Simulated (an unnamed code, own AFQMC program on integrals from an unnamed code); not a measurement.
# AlSiH2 (doublet): quantum Monte Carlo beside coupled cluster at distance Si1–Al2 = 4.537 Å, cc-pVDZ

Aim: compute AlSiH2 (doublet) with auxiliary-field quantum Monte Carlo on the same integrals as coupled cluster, and set the energies side by side.

Computed with the unnamed code, Gaussian basis, and an in-house AFQMC program on its integrals; all values are calculated. Level: cc-pVDZ, frozen cores.

Plan: PBE (unrestricted); r2SCAN (unrestricted); PBE0 (unrestricted); B3LYP (unrestricted); wB97M-V (unrestricted); B2PLYP (unrestricted); CCSD(T) on UHF; CCSDT(Q) on UHF; Phaseless AFQMC, CISD trial on UHF; Phaseless AFQMC, single-determinant trial on UHF.

## Step 1: The system

The geometry derives from a PBE0/def2-TZVP stationary point (not a proven minimum). One bond is set to the value named and the two fragments are kept rigid.

4 atoms, charge 0, spin multiplicity 2.

Atoms are counted from 1 here; the program's logs count them from 0.

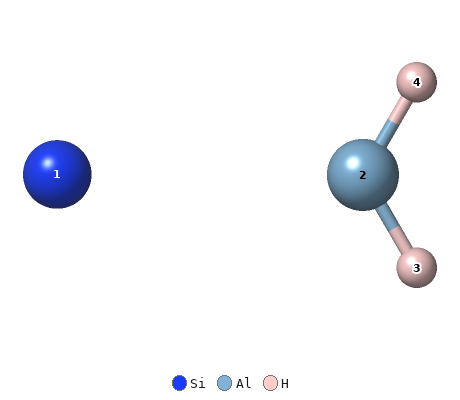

The structure; silicon blue, aluminium light blue, hydrogen pink; atoms are numbered from 1 in the order of the file.

## Step 2: PBE (unrestricted)

Input file in.yaml:

```yaml
crystal:
  periodic: [false, false, false]
  atoms:
    - {symbol: Si, position_ang: [0.000000, 0.000000, 2.332925]}
    - {symbol: Al, position_ang: [0.000000, 0.000000, -2.204075]}
    - {symbol: H, position_ang: [0.000000, -1.380606, -3.002188]}
    - {symbol: H, position_ang: [0.000000, 1.380606, -3.002188]}
basis:
  gaussian: {orbitals: cc-pVDZ}
magnetization: {spin_polarized: true, initial_magnetization: 1}
hamiltonian: {xc: {name: PBE}}
output: {orbitals: {seedname: orbitals}}
```

Run with:

```
$ dft run in.yaml --threads 1 --pin off --events-out ev --progress --plain --max-ram 1382MiB
```

What it wrote:

```text
Functional definition: PBE
  name "PBE"
  cite "Perdew, Burke & Ernzerhof, Phys. Rev. Lett. 77, 3865 (1996) doi:10.1103/PhysRevLett.77.3865"
  parent pbe
  parameter kappa = 0.804
  parameter beta = 0.06672455060314922
  exchange = pbe_x(kappa = kappa, mu = beta*pi^2/3)
  correlation = pbe_c(beta = beta)
451 factors; integrals over basis functions are off by at most 1.1e-3 eV
mean field evaluation 1: about -14490.8535 eV, gradient 1.3e1 eV
mean field evaluation 2: about -14428.2762 eV, gradient 4.2e1 eV
mean field evaluation 4: about -14493.2935 eV, gradient 3.8e0 eV
mean field evaluation 8: about -14493.7281 eV, gradient 2.2e-1 eV
mean field evaluation 16: about -14493.7291 eV, gradient 1.3e-4 eV
mean field evaluation 32: about -14493.7343 eV, gradient 1.4e-5 eV
mean field evaluation 64: about -14493.7211 eV, gradient 2.5e-1 eV
mean field evaluation 96: about -14493.7280 eV, gradient 1.0e-1 eV
mean field evaluation 128: about -14493.0314 eV, gradient 3.3e0 eV
mean field evaluation 160: about -14493.7284 eV, gradient 8.2e-3 eV
mean field evaluation 192: about -14493.4086 eV, gradient 2.8e-1 eV
mean field evaluation 224: about -14493.5866 eV, gradient 2.8e0 eV
mean field evaluation 256: about -14493.5972 eV, gradient 1.9e0 eV
mean field evaluation 288: about -14493.5222 eV, gradient 1.4e-1 eV
mean field -14493.73430403 eV, -532.6349114670 hartree, gradient 5.4e-6 eV, S^2 1.520437; 23 other end points of the search recorded, 0 dependent functions left out
reference -14493.73434707 eV, -532.6349130488 hartree; 15, 14 occupied and 31, 32 virtual orbitals, 451 factors
Total energy: -14493.73434707 eV, -532.6349130488 hartree
```

Run time: 11 s. Hardware: 1 thread of Intel Xeon 6975P-C (Granite Rapids), shared host.

From the report: ⟨S²⟩ of the determinant 1.520 (pure doublet: 0.75). The determinant is far from a pure spin state, so its energy mixes those of several spin states (harmless only where they are near-degenerate, as at dissociation).

## Step 3: r2SCAN (unrestricted)

Edit in.yaml of step 2 so:

```diff
@@ -10,3 +10,2 @@
 magnetization: {spin_polarized: true, initial_magnetization: 1}
-hamiltonian: {xc: {name: PBE}}
-output: {orbitals: {seedname: orbitals}}
+hamiltonian: {xc: {name: r2SCAN}}
```

Launched as before.

What it wrote, cut to the lines that bear on the results:

```text
Functional definition: r2SCAN
  name "r2SCAN"
  cite "Furness, Kaplan, Ning, Perdew & Sun, J. Phys. Chem. Lett. 11, 8208 (2020) doi:10.1021/acs.jpclett.0c02405"
  cite "Furness, Kaplan, Ning, Perdew & Sun, J. Phys. Chem. Lett. 11, 9248 (2020) doi:10.1021/acs.jpclett.0c03077"
  parent r2scan
[...]
451 factors; integrals over basis functions are off by at most 1.1e-3 eV
[...]
mean field -14500.09476737 eV, -532.8686541835 hartree, gradient 5.2e-6 eV, S^2 1.625376; 23 other end points of the search recorded, 0 dependent functions left out
reference -14500.09478382 eV, -532.8686547883 hartree; 15, 14 occupied and 31, 32 virtual orbitals, 451 factors
Total energy: -14500.09478382 eV, -532.8686547883 hartree
```

Run time: 37 s. Hardware: 1 thread of Intel Xeon 6975P-C (Granite Rapids), shared host.

From the report: ⟨S²⟩ of the determinant 1.625 (pure doublet: 0.75). The determinant is far from a pure spin state, so its energy mixes those of several spin states (harmless only where they are near-degenerate, as at dissociation).

## Step 4: PBE0 (unrestricted)

Edit in.yaml of step 3 so:

```diff
@@ -10,2 +10,3 @@
 magnetization: {spin_polarized: true, initial_magnetization: 1}
-hamiltonian: {xc: {name: r2SCAN}}
+hamiltonian: {xc: {name: PBE0}}
+output: {orbitals: {seedname: orbitals}}
```

Same command.

What it wrote, cut to the lines that bear on the results:

```text
Functional definition: PBE0
  name "PBE0"
  cite "Adamo & Barone, J. Chem. Phys. 110, 6158 (1999) doi:10.1063/1.478522"
  cite "Perdew, Burke & Ernzerhof, Phys. Rev. Lett. 77, 3865 (1996) doi:10.1103/PhysRevLett.77.3865"
  parent pbe
[...]
451 factors; integrals over basis functions are off by at most 1.1e-3 eV
[...]
mean field -14495.20284918 eV, -532.6888795060 hartree, gradient 5.1e-6 eV, S^2 1.607229; 11 other end points of the search recorded, 0 dependent functions left out
reference -14495.20288191 eV, -532.6888807088 hartree; 15, 14 occupied and 31, 32 virtual orbitals, 451 factors
Total energy: -14495.20288191 eV, -532.6888807088 hartree
```

Wall time 7.5 s (1 thread of Intel Xeon 6975P-C (Granite Rapids), shared host).

From the report: ⟨S²⟩ of the determinant 1.607 (pure doublet: 0.75). The determinant is far from a pure spin state, so its energy mixes those of several spin states (harmless only where they are near-degenerate, as at dissociation).

## Step 5: B3LYP (unrestricted)

Edit in.yaml of step 4 so:

```diff
@@ -10,3 +10,2 @@
 magnetization: {spin_polarized: true, initial_magnetization: 1}
-hamiltonian: {xc: {name: PBE0}}
-output: {orbitals: {seedname: orbitals}}
+hamiltonian: {xc: {name: B3LYP}}
```

Launched as before.

What it wrote, cut to the lines that bear on the results:

```text
Functional definition: B3LYP
  name "B3LYP"
  cite "Stephens, Devlin, Chabalowski & Frisch, J. Phys. Chem. 98, 11623 (1994) doi:10.1021/j100096a001"
  cite "Becke, Phys. Rev. A 38, 3098 (1988) doi:10.1103/PhysRevA.38.3098"
  cite "Lee, Yang & Parr, Phys. Rev. B 37, 785 (1988) doi:10.1103/PhysRevB.37.785"
  cite "Vosko, Wilk & Nusair, Can. J. Phys. 58, 1200 (1980) doi:10.1139/p80-159"
[...]
451 factors; integrals over basis functions are off by at most 1.1e-3 eV
[...]
mean field -14502.96777431 eV, -532.9742352413 hartree, gradient 2.0e-6 eV, S^2 1.558601; 14 other end points of the search recorded, 0 dependent functions left out
reference -14502.96802990 eV, -532.9742446340 hartree; 15, 14 occupied and 31, 32 virtual orbitals, 451 factors
Total energy: -14502.96802990 eV, -532.9742446340 hartree
```

Wall time 9 s (1 thread of Intel Xeon 6975P-C (Granite Rapids), shared host).

From the report: ⟨S²⟩ of the determinant 1.559 (pure doublet: 0.75). The determinant is far from a pure spin state, so its energy mixes those of several spin states (harmless only where they are near-degenerate, as at dissociation).

## Step 6: wB97M-V (unrestricted)

Edit in.yaml of step 5 so:

```diff
@@ -10,2 +10,3 @@
 magnetization: {spin_polarized: true, initial_magnetization: 1}
-hamiltonian: {xc: {name: B3LYP}}
+hamiltonian: {xc: {name: wB97M-V}}
+output: {orbitals: {seedname: orbitals}}
```

Same command.

What it wrote, cut to the lines that bear on the results:

```text
Functional definition: wB97M-V
  name "wB97M-V"
  cite "Mardirossian & Head-Gordon, J. Chem. Phys. 144, 214110 (2016) doi:10.1063/1.4952647"
  cite "Becke, J. Chem. Phys. 107, 8554 (1997) doi:10.1063/1.475007"
  cite "Vydrov & Van Voorhis, J. Chem. Phys. 133, 244103 (2010) doi:10.1063/1.3521275"
  # Of w^i u^j: cxij and so on, Table III.
[...]
  gx(w, u) = 1 - cx + cx01*u + cx10*w
  gss(w, u) = css00 + css04*u^4 + css10*w + css20*w^2 + css43*w^4*u^3
  gos(w, u) = cos00 + cos10*w + (cos20 + cos21*u)*w^2 + (cos60 + cos61*u)*w^6
[...]
      + integral(e_c_pw_mod_opposite_spin*gos(b97_w_opposite, b97_u_opposite)) + vv10(b, c)
451 factors; integrals over basis functions are off by at most 1.1e-3 eV
169 factors; integrals over basis functions are off by at most 1.8e-5 eV
[...]
mean field -14500.39986612 eV, -532.8798663557 hartree, gradient 7.3e-6 eV, S^2 1.617910; 11 other end points of the search recorded, 0 dependent functions left out
reference -14500.39991376 eV, -532.8798681067 hartree; 15, 14 occupied and 31, 32 virtual orbitals, 451 factors
Total energy: -14500.39991376 eV, -532.8798681067 hartree
```

Wall time 40 s (1 thread of Intel Xeon 6975P-C (Granite Rapids), shared host); peak memory 0.25 GiB.

From the report: ⟨S²⟩ of the determinant 1.618 (pure doublet: 0.75). The determinant is far from a pure spin state, so its energy mixes those of several spin states (harmless only where they are near-degenerate, as at dissociation).

## Step 7: B2PLYP (unrestricted)

Edit in.yaml of step 6 so:

```diff
@@ -10,3 +10,3 @@
 magnetization: {spin_polarized: true, initial_magnetization: 1}
-hamiltonian: {xc: {name: wB97M-V}}
-output: {orbitals: {seedname: orbitals}}
+hamiltonian: {xc: {name: B2PLYP}}
+correlation: {electrons: outside_noble_gas}
```

The command is unchanged.

What it wrote, cut to the lines that bear on the results:

```text
Functional definition: B2PLYP
  name "B2PLYP"
  cite "Grimme, J. Chem. Phys. 124, 034108 (2006) doi:10.1063/1.2148954"
  cite "Becke, Phys. Rev. A 38, 3098 (1988) doi:10.1103/PhysRevA.38.3098"
  cite "Lee, Yang & Parr, Phys. Rev. B 37, 785 (1988) doi:10.1103/PhysRevB.37.785"
[...]
451 factors; integrals over basis functions are off by at most 1.1e-3 eV
[...]
mean field -14494.04785793 eV, -532.6464343605 hartree, gradient 3.8e-10 eV, S^2 1.661871; 17 other end points of the search recorded, 0 dependent functions left out
10 core orbitals not correlated: weight in the atoms' cores, before any rotation towards them, 1.000 or more for the frozen orbitals, at most 0.000 for the correlated occupied ones
reference -14494.04801948 eV, -532.6464402971 hartree; 5, 4 occupied and 31, 32 virtual orbitals, 451 factors
second order -3.56830592 eV of doubles, -0.00000000 eV of singles
Total energy: -14495.01146207 eV, -532.6818461596 hartree
```

It took 14 s on 1 thread of Intel Xeon 6975P-C (Granite Rapids), shared host.

From the report: ⟨S²⟩ of the determinant 1.662 (pure doublet: 0.75). The determinant is far from a pure spin state, so its energy mixes those of several spin states (harmless only where they are near-degenerate, as at dissociation).

[end of part 1 of 2]
